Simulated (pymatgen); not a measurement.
# Diffraction lines of Ca₂CoSi₂O₇

Ca₂CoSi₂O₇, tetragonal, space group P4̄2₁m (No. 113), a = 7.844 Å and c = 5.027 Å. What is shown is a simulation from the crystal structure: X-rays of 0.6199 Å, from 1° to 19°, kinematic theory, the atoms at rest. Lines under 0.5 % of the strongest are left out.

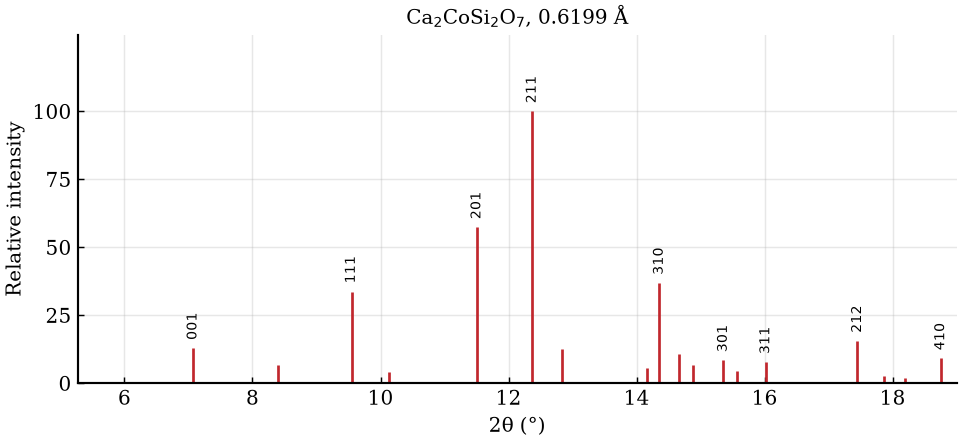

The strongest line is (211) at 2θ = 12.37°, which by Bragg's law belongs to a spacing of 2.877 Å. The next strongest, (201) at 11.51°, reaches 57 % of it. Towards low angles the pattern ends with (001) at 7.07°, from planes 5.027 Å apart. Four lines reach a fifth of the strongest: (111), (201), (211) and (310). (211) gathers 16 equivalent planes, which helps it to its height in a powder.

The nine strongest lines:

```
2θ (°)  d (Å)  hkl  planes  relative intensity
  7.07  5.027  001       2                  13
  9.55  3.725  111       8                  34
 11.51  3.092  201       8                  57
 12.37  2.877  211      16                 100
 12.83  2.773  220       4                  12
 14.36  2.481  310       8                  37
 14.67  2.428  221       8                  11
 17.45  2.043  212      16                  16
 18.75  1.903  410       8                   9
```

The run (pymatgen, X-ray powder pattern, Ca2CoSi2O7) took 1.5 s on 1 thread of Arm Neoverse V1, shared host.
